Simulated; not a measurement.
# ZrO2 (Cubic zirconia, Fm-3m): stress along the axis against strain, fitted and tested on a withheld row

The database entry behind the starting cell differs from later determinations by our own check (about 0.5 % short), so it need not match the best structure at ambient conditions.

System: ZrO2 (Cubic zirconia, Fm-3m), 2 O and 1 Zr in the cell. From the study “ZrO2 (Cubic zirconia, Fm-3m) under uniaxial strain along [001]”.

Method: DFT LDA, scalar-relativistic, plane waves, PAW; PAW set soft_1. Settings shared by all rows: cutoff 420 eV, 8×8×8 k-mesh. The PAW files were made for PBE; the program adapts parts of them to the functional of the run, but their partial waves stay those of PBE, an approximation that was not tested in this session. Only the zone centre was solved, so an instability at another wavevector cannot show here.

Stress is positive in compression; energies are extrapolated to zero smearing, and E0 is that at rest; the edges not held and the atoms are relaxed in each cell.

Computed values, one withheld:

| strain (%) | stress along the axis (GPa) |
| --- | --- |
| -4 | 22.82 |
| -3 | ? |
| -2 | 11.05 |
| -1 | 5.44 |
| 0 | 0.00 |
| 1 | -5.29 |
| 2 | -10.43 |
| 3 | -15.43 |
| 4 | -20.29 |

**Question.** Choose a law, fit it, and give the withheld stress along the axis (strain = -3 %).

**Law.** Hooke's law makes the stress proportional to the strain at first, and higher-order elasticity bends the line, so a cubic is fitted; stress is positive in compression. In symbols, σ = c0 + c1 x + c2 x² + c3 x³, x in %, with stress along the axis in GPa.

**Fit.** Least squares on 8 rows gives c0 = -0.0046093, c1 = -5.3644, c2 = 0.079245 and c3 = -0.0015298.

| strain (%) | computed | fit | computed − fit |
| --- | --- | --- | --- |
| -4 | 22.82 | 22.819 | 0.001 |
| -2 | 11.05 | 11.053 | -0.003 |
| -1 | 5.44 | 5.441 | -0.001 |
| 0 | 0.00 | -0.005 | 0.005 |
| 1 | -5.29 | -5.291 | 0.001 |
| 2 | -10.43 | -10.429 | -0.001 |
| 3 | -15.43 | -15.426 | -0.004 |
| 4 | -20.29 | -20.292 | 0.002 |

The slope at zero strain gives a Young’s modulus of −100 c1 = 536 GPa along [001].

**Prediction.** At strain = -3 % the law predicts 16.843 GPa. The computed value is 16.84 GPa, within one unit of its last digit of the prediction. The row lies between fitted rows, so this is an interpolation. The miss is of the size of the rounding of the printed values.

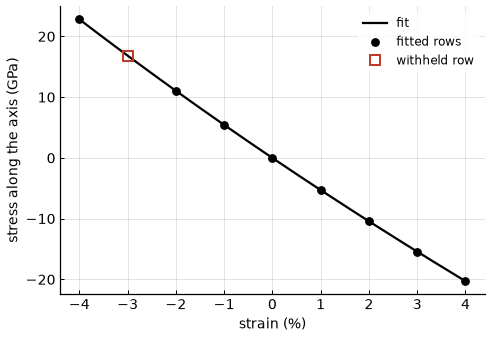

The rows, the fitted law and the withheld row.

Measured cost of this study's runs, whether or not they are used above (LDA, ZrO2, 3 atoms, k-mesh 8×8×8, cutoff 420 eV), all on 4 threads of Intel Xeon at 2.50GHz (Skylake/Cascade Lake), shared host:

| run | runs | wall time |
| --- | --- | --- |
| cell relaxation | 10 | 5.7 to 20 s each |
| DFPT phonons | 9 | 31 to 95 s each |

[Hosts, paths, dates, database ids (printed as entryN), source tags and the programs' standing remarks are cut or masked in the printed files.]
